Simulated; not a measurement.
# CsGeBr3: straining the crystal, biaxial strain in the a-b plane, part 4 of 4

How does CsGeBr3 answer biaxial strain in the a-b plane between -3 and +3 %? At each strain the length and tilt of c and the atoms relax, within the symmetry that is left.

DFT PBE, scalar-relativistic, plane waves, PAW. The steps go on from the part before.

## Step 12: Strain -3.0 %

input.yaml

```yaml
crystal:
  lattice:
    - [5.4393599037, 0.0, 0.0]
    - [0.0, 5.4393599037, 0.0]
    - [0.0, 0.0, 5.7085241052]
  atoms:
    - { symbol: Cs, position: [0.0, 0.0, 0.0] }
    - { symbol: Ge, position: [0.5, 0.5, 0.5] }
    - { symbol: Br, position: [0.5, 0.5, 0.0] }
    - { symbol: Br, position: [0.5, 0.0, 0.5] }
    - { symbol: Br, position: [0.0, 0.5, 0.5] }
basis:
  ecutwfc: 420
kpoints:
  mp_grid: { grid: [6, 6, 6] }
hamiltonian:
  xc: pbe
scf:
  occupations: { method: gaussian, width: 0.02 }
output:
  forces: true
  stress: true
  eigenvalues: true
relax:
  adjacent_minimum: "off"
  f_tol: 0.008
  max_steps: 40
  cell: { stress_tol: 0.015, fix: [a, b, gamma] }
```

Command:

```console
> dft run input.yaml --threads 1 --pin off --max-ram 2560MiB --backend cpu --events-out ev --progress --plain --runs-dir out
```

What it wrote:

```text
Warning: RAYON_NUM_THREADS=1 ignored (pool sized by the plan → 1); use --threads N
Engine: dft, aarch64-unknown-linux-gnu
Pseudopotentials: kind: paw
Pseudopotential: Cs, paw, valence charge 9, recommended cutoff 420 eV (normal), Cs.paw
Pseudopotential: Ge, paw, valence charge 14, recommended cutoff 420 eV (normal), Ge.paw
Pseudopotential: Br, paw, valence charge 7, recommended cutoff 420 eV (normal), Br.paw
Functional definition: PBE
  parameter kappa = 0.804
  parameter beta = 0.06672455060314922
  exchange = pbe_x(kappa = kappa, mu = beta*pi^2/3)
  correlation = pbe_c(beta = beta)
Crystal: 5 atoms, lattice volume = 168.896 Å³
Basis set: ecut = 420 eV, 3279 PW (Γ), exchange–correlation on 80×80×80 points (8 copies of the dense FFT grid, shifted against one another)
Bands: 27, of which v1, the nominal top of the filled ones, is band 22 counted from 1 (21 counted from 0)
Symmetry: 16 space group operations
Space group: P4/mmm (ITA 123), of the structure as read, at distance tolerance 5.5e-5 Å
k-points: 40 of 216
Non-local potential: Cs, projectors of the file, l = 0: 3, l = 1: 2, l = 2: 2, l = 3: 2
Non-local potential: Ge, projectors of the file, l = 0: 2, l = 1: 2, l = 2: 3, l = 3: 1
Non-local potential: Br, projectors of the file, l = 0: 2, l = 1: 2, l = 2: 2
PAW form: soft (Blöchl's): semilocal exchange-correlation on the pseudo side does not see the compensation charge
PAW one-centre angular grid: Cs, 194 points (default); XC on 64 Gauss nodes
PAW one-centre angular grid: Ge, 590 points (default); XC on 64 Gauss nodes
PAW one-centre angular grid: Br, 110 points (default); XC on 64 Gauss nodes
Initial density: superposition of atomic densities (neutral atoms: chi_scale 0, normalization atom), corrected by the library's trained network
Initial wavefunctions: pseudopotential atomic-orbital guess
Functional: x = pbe(κ = 0.804, μ = 0.2195149727645171), c = pbe(β = 0.06672455060314922)
SCF iter   1: F=—  HF=-18320.841876 eV  |F-HF|=—  |Δ(HF+E_count)|=         —  Δρ=1.66e-3  dr2=1.04e-2  ethr=1.77e-3  ⟨swp⟩=8.3  Hψ=5367  notcnv=0
preconditioner: auto → Resta (q_TF=auto, 2.180 Å⁻¹)  ε∞=3.4  [insulator: Δε(μ)=0.344 eV  Ē_g=10.397 eV  σ=0.020 eV  W_gap=1.00  n_scr=26 (ndim 8)  ℏωp=16.2 eV  f_vac=0.027  D(μ)=0.00/eV (n_scr^D=0)  ε∞_Penn≈3.4]
SCF iter   2: F=—  HF=-18320.838443 eV  |F-HF|=—  |Δ(HF+E_count)|=   3.43e-3  Δρ=7.16e-4  dr2=1.66e-3  ethr=2.37e-5  ⟨swp⟩=2.7  Hψ=2234  notcnv=0  defer=36
SCF iter   3: F=—  HF=-18320.838049 eV  |F-HF|=—  |Δ(HF+E_count)|=   3.94e-4  Δρ=1.85e-4  dr2=1.58e-4  ethr=3.77e-6  ⟨swp⟩=2.2  Hψ=1572  notcnv=0  defer=36
SCF iter   4: F=—  HF=-18320.838024 eV  |F-HF|=—  |Δ(HF+E_count)|=   2.51e-5  Δρ=6.20e-5  dr2=9.65e-6  ethr=3.59e-7  ⟨swp⟩=2.0  Hψ=1931  notcnv=0  defer=36
SCF iter   5: F=—  HF=-18320.837982 eV  |F-HF|=—  |Δ(HF+E_count)|=   4.23e-5  Δρ=3.74e-5  dr2=1.99e-6  ethr=2.19e-8  ⟨swp⟩=2.0  Hψ=1928  notcnv=0  defer=35
SCF iter   6: F=—  HF=-18320.837980 eV  |F-HF|=—  |Δ(HF+E_count)|=   1.94e-6  Δρ=7.92e-6  dr2=1.13e-7  ethr=4.51e-9  ⟨swp⟩=2.0  Hψ=1888  notcnv=0  defer=35
SCF iter   7: F=-18320.837980 eV  HF=-18320.837980 eV  |F-HF|=2.92e-9  |Δ(HF+E_count)|=   6.89e-8  Δρ=1.59e-6  dr2=5.60e-9  ethr=2.27e-10  ⟨swp⟩=9.6  Hψ=4859  notcnv=0
SCF 1 converged in 7 iterations: F = -18320.837980 eV  dr2 = 5.60e-9
relax step   1: F+E_penalty+E_count = -18320.83797970 eV  Δ(F+E_penalty+E_count) = +0.000e0 eV  max|allowed force component| = 1.657e-28 eV/Å  Δτ_max = 0.0000 Å  P = +1.223 GPa  Ω = 168.896 Å³  fix = [a, b, gamma]  reactions: a +1.905, b +1.905 GPa  (7 SCF iters, dr2 threshold 1.00e-7 eV, accepted)
[... 11 lines left out ...]
relax step   2: F+E_penalty+E_count = -18320.83815305 eV  Δ(F+E_penalty+E_count) = -1.733e-4 eV  max|allowed force component| = 3.376e-29 eV/Å  Δτ_max = 0.0000 Å  P = +1.254 GPa  Ω = 168.669 Å³  energy of the carried Pulay correction = +1.352e-5 eV  fix = [a, b, gamma]  reactions: a +1.922, b +1.922 GPa  (4 SCF iters, dr2 threshold 5.06e-8 eV, accepted)
[... 22 lines left out ...]
relax step   4: F+E_penalty+E_count = -18320.83822048 eV  Δ(F+E_penalty+E_count) = +3.372e-5 eV  max|allowed force component| = 1.830e-29 eV/Å  Δτ_max = 0.0000 Å  P = +1.298 GPa  Ω = 168.349 Å³  fix = [a, b, gamma]  reactions: a +1.947, b +1.947 GPa  stress off target by 1.61e-3 GPa on what of the cell is left free  SCF on the basis re-selected at this cell (its energy is not comparable with the rows above)  (6 SCF iters)
[... 1 line left out ...]
SCF converged after 6 iterations
Free energy (F): -18320.838220 eV
Harris-Foulkes:  -18320.838220 eV  (|F-HF|=7.28e-12)
Internal energy: -18320.838220 eV  (E = F + TS)
E sigma→0 (E₀):  -18320.838220 eV
Fermi energy:    5.074738 eV
--- Per-component energies (eV) ---
  E_band       = -295.174795
  E_kinetic    = 651.412135
  E_local      = -3953.000233  (includes V_loc(G=0)·N_el)
  E_nonlocal   = 653.558934
  E_hartree    = 1605.002220
  E_xc         = -1043.317833
  E_vxc        = -501.359298  (∫ρ·V_xc dr)
  E_paw        = -13819.754251  (= ΣΔE_a)
  E_vpaw       = -355.791202  (= ΣTr[D̂ρ^β])
  E_aug_tail   = 0.000347  (compensation charges beyond the density's cutoff)
  E_ewald      = -2414.739540
  E_smearing   = -0.000000  (= −TS)
  E_closure    = -0.000000  (closes the sum)
  Σ components = -18320.838220   (vs F -18320.838220, Δ=0.00e0)
--- Forces (eV/Å), atoms counted from 1 ---
  atom   1  Cs    -0.00000000     0.00000000     0.00000000
  atom   2  Ge    -0.00000000     0.00000000     0.00000000
  atom   3  Br     0.00000000     0.00000000     0.00000000
  atom   4  Br     0.00000000     0.00000000     0.00000000
  atom   5  Br    -0.00000000    -0.00000000     0.00000000
  max |Σ_I F_I| component: 3.47e-29 eV/Å
--- Stress (GPa, compression-positive) ---
        1.946658       0.000000       0.000000
        0.000000       1.946658       0.000000
        0.000000       0.000000       0.001606
  P = ⅓ Tr σ = 1.2983 GPa (12.983 kbar)
--- Band table (eV; the first three rows and the last of 40) ---
[... 4 lines left out ...]
--- Relaxed structure (3 steps of the walk, 3 accepted, 1 SCFs on fresh bases) ---
  F+E_penalty+E_count = -18320.83822048 eV   max|allowed force component| = 1.830e-29 eV/Å   (the final SCF, on the basis selected at the relaxed cell)
  cell:  # Å, volume = 168.3490 Å³
    - [5.4393599037, -4.268509763267854e-112, -2.7243087446055356e-34]
    - [-4.268509763267854e-112, 5.4393599037, -8.528270852678198e-34]
    - [-2.859119899017734e-34, -8.950288379533774e-34, 5.690036392591658]
  atoms:
    - { symbol: Cs, position: [-3.3194334622063812e-37, 8.824160597275392e-36, 2.431493156334113e-36] }
    - { symbol: Ge, position: [0.49999999999999994, 0.49999999999999994, 0.49999999999999994] }
    - { symbol: Br, position: [0.49999999999999994, 0.49999999999999994, 9.159283162256546e-37] }
    - { symbol: Br, position: [0.49999999999999994, 1.0788158732736236e-36, 0.49999999999999994] }
    - { symbol: Br, position: [1.327773380599589e-36, 0.49999999999999994, 0.49999999999999994] }
```

Run time: 51 s. Hardware: 1 thread of Arm Neoverse V2, shared host; peak memory 0.49 GiB.

Step by step:

```csv
step,E - E(step 1) (eV/cell),largest force component (eV/Å),pressure (GPa),volume (Å³)
1,0.0000,0.0000,1.22,168.90
2,-0.0002,0.0000,1.25,168.67
3,-0.0003,0.0000,1.30,168.35
4,-0.0002,0.0000,1.30,168.35
```

Step 1 is the start. Step 4 repeats the geometry before it on a plane-wave basis chosen anew for that cell, so its energy need not be comparable with the rows above.

|  | before | after | change |
| --- | --- | --- | --- |
| a (Å) | 5.439 | 5.439 | 0.0 % |
| b (Å) | 5.439 | 5.439 | 0.0 % |
| c (Å) | 5.709 | 5.690 | -0.3 % |
| volume (Å³/atom) | 33.78 | 33.67 | -0.3 % |
| shortest distance (Å) | 2.720 | 2.720 | 0.0 % |
| space group (0.01 Å) | P4/mmm | P4/mmm | same |

Forces and stress were held to the start's 16 operations: a distortion of lower symmetry was not tested.

## Step 13: The same system, input altered

input.yaml, as its differences from that of step 12:

```diff
@@ -18,7 +18,9 @@
 scf:
-  occupations: { method: gaussian, width: 0.02 }
+  occupations: { method: fermi_dirac, width: 0.3 }
+  n_extra_bands: 0
+  max_iter: 100
 output:
   forces: true
+  eigenvalues: true
   stress: true
-  eigenvalues: true
 relax:
```

Command:

```console
> dft run input.yaml --threads 1 --pin off --max-ram 2560MiB --backend cpu --events-out ev --progress --plain --runs-dir out
```

What it wrote:

```text
Error: inconsistent input (scf.n_extra_bands, scf.occupations.method): n_bands = 22 leaves no empty band above the 22 bands per channel that the deck's 44 electrons occupy, and the occupations search for the Fermi level (a smearing at a finite width, or tetrahedra): a level found among occupied bands alone can fill a metal as an insulator; raise scf.n_extra_bands until at least 23 bands are solved (omitted, it auto-derives to 31) (see scf.n_extra_bands in the input reference)
```

Wall time 0.07 s (1 thread of Arm Neoverse V2, shared host); peak memory 0.076 GiB.

## Step 14: Diagnosis

The program refused the input before any cycle. It says: «inconsistent input (scf.n_extra_bands, scf.occupations.method): n_bands = 22 leaves no empty band above the 22 bands per channel that the deck's 44 electrons occupy ...»

The suspect setting: scf.occupations.method is fermi_dirac; scf.occupations.width is 0.3; scf.n_extra_bands is 0. There are no spare bands for the search of the Fermi level.

Fix: delete scf.n_extra_bands (the default then holds) and set scf.occupations.method to gaussian and scf.occupations.width to 0.02.

## Step 15: Seeking the band edges at -3.0 %

input.yaml, as its differences from that of step 12:

```diff
@@ -4,3 +4,3 @@
     - [0.0, 5.4393599037, 0.0]
-    - [0.0, 0.0, 5.7085241052]
+    - [0.0, 0.0, 5.6900363926]
   atoms:
@@ -15,2 +15,3 @@
   mp_grid: { grid: [6, 6, 6] }
+  band_path: { path: [VBM, CBM], npoints: 2 }
 hamiltonian:
@@ -23,6 +24,7 @@
   eigenvalues: true
-relax:
-  adjacent_minimum: "off"
-  f_tol: 0.008
-  max_steps: 40
-  cell: { stress_tol: 0.015, fix: [a, b, gamma] }
+checkpoint:
+  read: start.run
+  write: ck
+  compress: false
+  write_wavefunctions: false
+  write_every: 100000
```

Command:

```console
> dft run input.yaml --threads 1 --pin off --max-ram 2560MiB --backend cpu --events-out ev --progress --plain --runs-dir out
```

What it wrote (excerpt; [...] marks lines left out):

```text
[...]
SCF converged after 3 iterations
Free energy (F): -18320.838220 eV
[...]
E sigma→0 (E₀):  -18320.838220 eV
Fermi energy:    5.074724 eV
[...]
--- Forces (eV/Å), atoms counted from 1 ---
  atom   1  Cs    -0.00000000     0.00000000     0.00000000
  atom   2  Ge     0.00000000     0.00000000     0.00000000
  atom   3  Br     0.00000000     0.00000000     0.00000000
  atom   4  Br    -0.00000000    -0.00000000     0.00000000
  atom   5  Br     0.00000000     0.00000000     0.00000000
[...]
--- Stress (GPa, compression-positive) ---
        1.946644       0.000000       0.000000
        0.000000       1.946644       0.000000
        0.000000       0.000000       0.001596
  P = ⅓ Tr σ = 1.2983 GPa (12.983 kbar)
--- Band table (eV; the first three rows and the last of 40) ---
[... band rows left out ...]
[...]
```

It took 29 s on 1 thread of Arm Neoverse V2, shared host; peak memory 0.46 GiB.

The edges found: valence top at (0.500, 0.500, 0.500), conduction bottom at (0.500, 0.500, 0.500), gap 0.310 eV.

## Step 16: At +3.0 %

input.yaml

```yaml
crystal:
  lattice:
    - [5.7758151555, 0.0, 0.0]
    - [0.0, 5.7758151555, 0.0]
    - [0.0, 0.0, 5.5066509541]
  atoms:
    - { symbol: Cs, position: [0.0, 0.0, 0.0] }
    - { symbol: Ge, position: [0.5, 0.5, 0.5] }
    - { symbol: Br, position: [0.5, 0.5, 0.0] }
    - { symbol: Br, position: [0.5, 0.0, 0.5] }
    - { symbol: Br, position: [0.0, 0.5, 0.5] }
basis:
  ecutwfc: 420
kpoints:
  mp_grid: { grid: [6, 6, 6] }
hamiltonian:
  xc: pbe
scf:
  occupations: { method: gaussian, width: 0.02 }
output:
  forces: true
  stress: true
  eigenvalues: true
relax:
  adjacent_minimum: "off"
  f_tol: 0.008
  max_steps: 40
  cell: { stress_tol: 0.015, fix: [a, b, gamma] }
```

Command:

```console
> dft run input.yaml --threads 1 --pin off --max-ram 2560MiB --backend cpu --events-out ev --progress --plain --runs-dir out
```

What it wrote (excerpt; [...] marks lines left out):

```text
Warning: RAYON_NUM_THREADS=1 ignored (pool sized by the plan → 1); use --threads N
[...]
[... 5 set-up lines as earlier in the session ...]
[...]
Crystal: 5 atoms, lattice volume = 183.702 Å³
[...]
  cell:  # Å, volume = 184.8358 Å³
    - [5.7758151555, 0.0, 0.0]
    - [0.0, 5.7758151555, 0.0]
    - [0.0, 0.0, 5.540634803351859]
  atoms:
    - { symbol: Cs, position: [3.972711921181595e-37, 2.084045597988948e-37, 0.0] }
    - { symbol: Ge, position: [0.49999999999999994, 0.49999999999999994, 0.5] }
    - { symbol: Br, position: [0.49999999999999994, 0.49999999999999994, 0.0] }
    - { symbol: Br, position: [0.49999999999999994, -5.210113988906999e-38, 0.5] }
    - { symbol: Br, position: [-1.979843318702103e-36, 0.49999999999999994, 0.5] }
```

Wall time 53 s (1 thread of Arm Neoverse V2, shared host); peak memory 0.5 GiB.

Step by step:

| step | E - E(step 1) (eV/cell) | largest force component (eV/Å) | pressure (GPa) | volume (Å³) |
| --- | --- | --- | --- | --- |
| 1 | 0.0000 | 0.0000 | -0.73 | 183.70 |
| 2 | -0.0009 | 0.0000 | -0.81 | 184.32 |
| 3 | -0.0011 | 0.0000 | -0.87 | 184.84 |
| 4 | -0.0011 | 0.0000 | -0.87 | 184.84 |

Step 1 is the start. Step 4 repeats the geometry before it on a plane-wave basis chosen anew for that cell, so its energy need not be comparable with the rows above.

|  | before | after | change |
| --- | --- | --- | --- |
| a (Å) | 5.776 | 5.776 | 0.0 % |
| b (Å) | 5.776 | 5.776 | 0.0 % |
| c (Å) | 5.507 | 5.541 | +0.6 % |
| volume (Å³/atom) | 36.74 | 36.97 | +0.6 % |
| shortest distance (Å) | 2.753 | 2.770 | +0.6 % |
| space group (0.01 Å) | P4/mmm | P4/mmm | same |

The run keeps the 16 symmetry operations of the start, so it could not have lowered the symmetry.

## Step 17: The same system, input altered

input.yaml, as its differences from that of step 16:

```diff
@@ -4,3 +4,3 @@
     - [0.0, 5.7758151555, 0.0]
-    - [0.0, 0.0, 5.5066509541]
+    - [0.0, 0.0, 5.5406348034]
   atoms:
@@ -11,2 +11,3 @@
     - { symbol: Br, position: [0.0, 0.5, 0.5] }
+  symmetry: { detect: false }
 basis:
@@ -21,8 +22,5 @@
   forces: true
+  eigenvalues: true
   stress: true
-  eigenvalues: true
-relax:
-  adjacent_minimum: "off"
-  f_tol: 0.008
-  max_steps: 40
-  cell: { stress_tol: 0.015, fix: [a, b, gamma] }
+magnetization:
+  spin_polarized: true
```

Command:

```console
> dft run input.yaml --threads 1 --pin off --max-ram 2560MiB --backend cpu --events-out ev --progress --plain --runs-dir out
```

What it wrote:

```text
Warning: RAYON_NUM_THREADS=1 ignored (pool sized by the plan → 1); use --threads N
[... 10 set-up lines as earlier in the session ...]
Crystal: 5 atoms, lattice volume = 184.836 Å³
Basis set: ecut = 420 eV, 3639 PW (Γ), exchange–correlation on 80×80×80 points (8 copies of the dense FFT grid, shifted against one another)
Bands: 27, of which v1, the nominal top of the filled ones, is band 22 counted from 1 (21 counted from 0)
Symmetry: 1 space group operations
k-points: 112 of 216 (time reversal used)
[... 7 set-up lines as earlier in the session ...]
Initial density: superposition of atomic densities (chi_scale 0.1, normalization cell, long waves kept (reshape's long-wave potential 0.00 eV rms))
[... 2 set-up lines as earlier in the session ...]
SCF iter   1: F=—  HF=-18321.913902 eV  |F-HF|=—  |Δ(HF+E_count)|=         —  Δρ=1.12e-2 (↑1.12e-2 ↓1.12e-2)  dr2=2.14e0  dr2_m=0.00e0  M=0.000 μB ∫|m|=0.000 μB  β_m=0.30  ethr=3.10e-3  ⟨swp⟩=7.6  Hψ=14476  notcnv=0
preconditioner: auto → Resta (q_TF=auto, 2.148 Å⁻¹)  ε∞=3.4  [insulator: Δε(μ)=0.705 eV  Ē_g=9.900 eV  σ=0.020 eV  W_gap=1.00  n_scr=26 (ndim 8)  ℏωp=15.5 eV  f_vac=0.005  D(μ)=0.00/eV (n_scr^D=0)  ε∞_Penn≈3.4]
spin=Collinear: Resta preconditioning applied to the charge; magnetization (m = ρ↑ − ρ↓) channel mixes plain (no charge-response kernel on spin).
SCF iter   2: F=—  HF=-18321.424347 eV  |F-HF|=—  |Δ(HF+E_count)|=   4.90e-1  Δρ=7.58e-3 (↑7.58e-3 ↓7.58e-3)  dr2=1.16e0  dr2_m=0.00e0  M=0.000 μB ∫|m|=0.000 μB  β_m=0.65  ethr=3.10e-3  ⟨swp⟩=2.9  Hψ=4269  notcnv=0  defer=98
SCF iter   3: F=—  HF=-18319.936606 eV  |F-HF|=—  |Δ(HF+E_count)|=    1.49e0  Δρ=5.94e-3 (↑5.42e-3 ↓5.94e-3)  dr2=1.12e-1  dr2_m=3.74e-2  M=0.798 μB ∫|m|=0.802 μB  ethr=2.64e-3  ⟨swp⟩=4.4  Hψ=7188  notcnv=0  defer=112
Mixer restart at iter 3: flushing history
SCF iter   4: F=—  HF=-18320.817819 eV  |F-HF|=—  |Δ(HF+E_count)|=         —  Δρ=4.94e-3 (↑4.94e-3 ↓4.76e-3)  dr2=4.68e-2  dr2_m=3.46e-2  M=0.000 μB ∫|m|=0.090 μB  β_m=0.65  ethr=2.55e-4  ⟨swp⟩=5.5  Hψ=14370  notcnv=0  defer=186
Mixer restart at iter 4: flushing history
SCF iter   5: F=—  HF=-18320.856400 eV  |F-HF|=—  |Δ(HF+E_count)|=         —  Δρ=9.77e-4 (↑9.77e-4 ↓9.77e-4)  dr2=1.63e-2  dr2_m=0.00e0  M=0.000 μB ∫|m|=0.000 μB  β_m=0.65  ethr=1.06e-4  ⟨swp⟩=8.1  Hψ=12133  notcnv=0  defer=112
SCF iter   6: F=—  HF=-18320.853406 eV  |F-HF|=—  |Δ(HF+E_count)|=   2.99e-3  Δρ=5.31e-4 (↑5.31e-4 ↓5.31e-4)  dr2=5.57e-3  dr2_m=0.00e0  M=0.000 μB ∫|m|=0.000 μB  β_m=0.82  ethr=3.70e-5  ⟨swp⟩=2.3  Hψ=6869  notcnv=0  defer=112
SCF iter   7: F=—  HF=-18320.853181 eV  |F-HF|=—  |Δ(HF+E_count)|=   2.25e-4  Δρ=3.21e-4 (↑3.21e-4 ↓3.21e-4)  dr2=8.26e-4  dr2_m=0.00e0  M=0.000 μB ∫|m|=0.000 μB  β_m=0.71  ethr=1.27e-5  ⟨swp⟩=2.2  Hψ=5849  notcnv=0  defer=112
SCF iter   8: F=—  HF=-18320.852597 eV  |F-HF|=—  |Δ(HF+E_count)|=   5.85e-4  Δρ=4.46e-5 (↑4.46e-5 ↓4.46e-5)  dr2=1.28e-5  dr2_m=0.00e0  M=0.000 μB ∫|m|=0.000 μB  β_m=0.85  ethr=1.88e-6  ⟨swp⟩=2.0  Hψ=5518  notcnv=0  defer=112
SCF iter   9: F=—  HF=-18320.852612 eV  |F-HF|=—  |Δ(HF+E_count)|=   1.52e-5  Δρ=4.60e-6 (↑4.60e-6 ↓4.60e-6)  dr2=2.41e-7  dr2_m=0.00e0  M=0.000 μB ∫|m|=0.000 μB  β_m=0.93  ethr=2.90e-8  ⟨swp⟩=2.0  Hψ=4824  notcnv=0  defer=112
Error: SIGTERM received: cancelled by the caller after 9 completed SCF iterations
```

It took 69 s on 1 thread of Arm Neoverse V2, shared host.

## Step 18: What went wrong

The job was cancelled at its limit on wall time, after 9 SCF iterations. What it printed up to there is unfinished.

The size of the job: 5 atoms, 27 bands, 9 SCF cycles over all loops.

The cure: restart with a longer limit.

## Step 19: The gap over the whole zone at +3.0 %

input.yaml, as its differences from that of step 16:

```diff
@@ -4,3 +4,3 @@
     - [0.0, 5.7758151555, 0.0]
-    - [0.0, 0.0, 5.5066509541]
+    - [0.0, 0.0, 5.5406348034]
   atoms:
@@ -15,2 +15,3 @@
   mp_grid: { grid: [6, 6, 6] }
+  band_path: { path: [VBM, CBM], npoints: 2 }
 hamiltonian:
@@ -23,6 +24,7 @@
   eigenvalues: true
-relax:
-  adjacent_minimum: "off"
-  f_tol: 0.008
-  max_steps: 40
-  cell: { stress_tol: 0.015, fix: [a, b, gamma] }
+checkpoint:
+  read: start.run
+  write: ck
+  compress: false
+  write_wavefunctions: false
+  write_every: 100000
```

Command:

```console
> dft run input.yaml --threads 1 --pin off --max-ram 2560MiB --backend cpu --events-out ev --progress --plain --runs-dir out
```

What it wrote (excerpt; [...] marks lines left out):

```text
[...]
SCF converged after 3 iterations
Free energy (F): -18320.852613 eV
[...]
E sigma→0 (E₀):  -18320.852613 eV
Fermi energy:    3.938623 eV
[...]
--- Forces (eV/Å), atoms counted from 1 ---
  atom   1  Cs     0.00000000     0.00000000     0.00000000
  atom   2  Ge     0.00000000     0.00000000     0.00000000
  atom   3  Br     0.00000000     0.00000000     0.00000000
  atom   4  Br    -0.00000000    -0.00000000     0.00000000
  atom   5  Br     0.00000000    -0.00000000     0.00000000
[...]
--- Stress (GPa, compression-positive) ---
       -1.309193       0.000000       0.000000
        0.000000      -1.309193       0.000000
        0.000000       0.000000       0.004751
  P = ⅓ Tr σ = -0.8712 GPa (-8.712 kbar)
--- Band table (eV; the first three rows and the last of 40) ---
[... band rows left out ...]
[...]
```

Wall time 31 s (1 thread of Arm Neoverse V2, shared host); peak memory 0.48 GiB.

Valence top (0.500, 0.500, 0.500), conduction bottom (0.500, 0.500, 0.500) in fractional k; the gap is 0.845 eV.

## Step 20: All strains together

| strain (%) | ΔE (meV/atom) | a (Å) | b (Å) | c (Å) | σxx | σyy | σzz | gap (eV) |
| --- | --- | --- | --- | --- | --- | --- | --- | --- |
| -3.0 | 12.1 | 5.439 | 5.439 | 5.690 | 1.95 | 1.95 | 0.00 | 0.31 d |
| -2.0 | 5.2 | 5.495 | 5.495 | 5.662 | 1.22 | 1.22 | 0.00 | 0.47 d |
| -1.0 | 1.3 | 5.552 | 5.552 | 5.636 | 0.58 | 0.58 | 0.00 | 0.62 d |
| +0.0 | 0.0 | 5.608 | 5.608 | 5.608 | 0.02 | 0.02 | 0.02 | 0.75 d |
| +1.0 | 1.0 | 5.664 | 5.664 | 5.586 | -0.48 | -0.48 | 0.00 | 0.79 d |
| +2.0 | 4.2 | 5.720 | 5.720 | 5.563 | -0.92 | -0.92 | 0.00 | 0.82 d |
| +3.0 | 9.2 | 5.776 | 5.776 | 5.541 | -1.31 | -1.31 | 0.00 | 0.84 d |

ΔE is over the unstrained cell. Stress in GPa, positive in compression, on the Cartesian axes of the input. Gaps are Kohn-Sham gaps over the whole zone (d direct, i indirect).

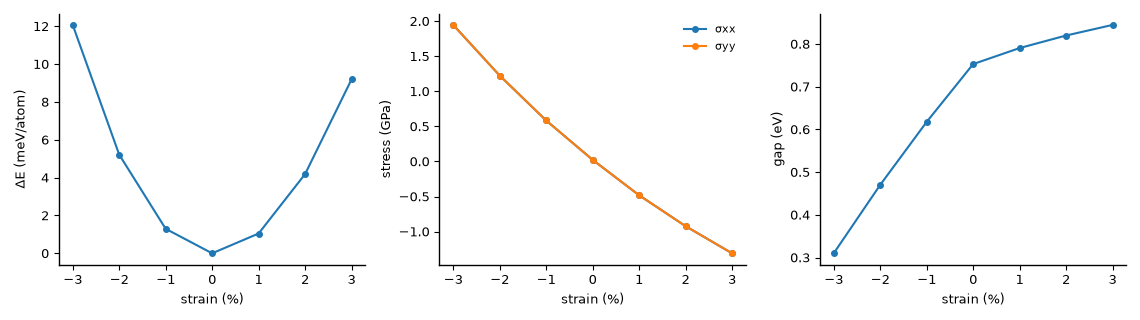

Energy, stress and gap against strain; the lines only join the points.

## Step 21: What came out

What follows sums up all 4 parts.

| quantity | value |
| --- | --- |
| largest energy cost | 12.1 meV/atom at -3.0 % |
| (1/V) d²E/dε² at zero strain, cubic fit | 107 GPa |
| strain of the free axis c per applied strain | -0.44 |
| gap shift, negative and positive side | +135, +38 meV per % |
| step 9, run with ecutwfc 120 eV (against step 8) | not converged |
| step 13, run with occupations.method fermi_dirac, occupations.width 0.3, n_extra_bands 0 (against step 12) | refused |
| step 17, run with symmetry.detect false, spin_polarized true (against step 16) | out of time, 9 SCF cycles |

What this shows: From the curvature follows twice the biaxial modulus: 107 GPa. Compression by 3 % costs 12.1 meV/atom and stretching 9.2. The free axis c moves against the applied strain (factor -0.44). The gap runs from 0.31 eV at -3.0 % through 0.75 to 0.84 eV at +3.0 %.
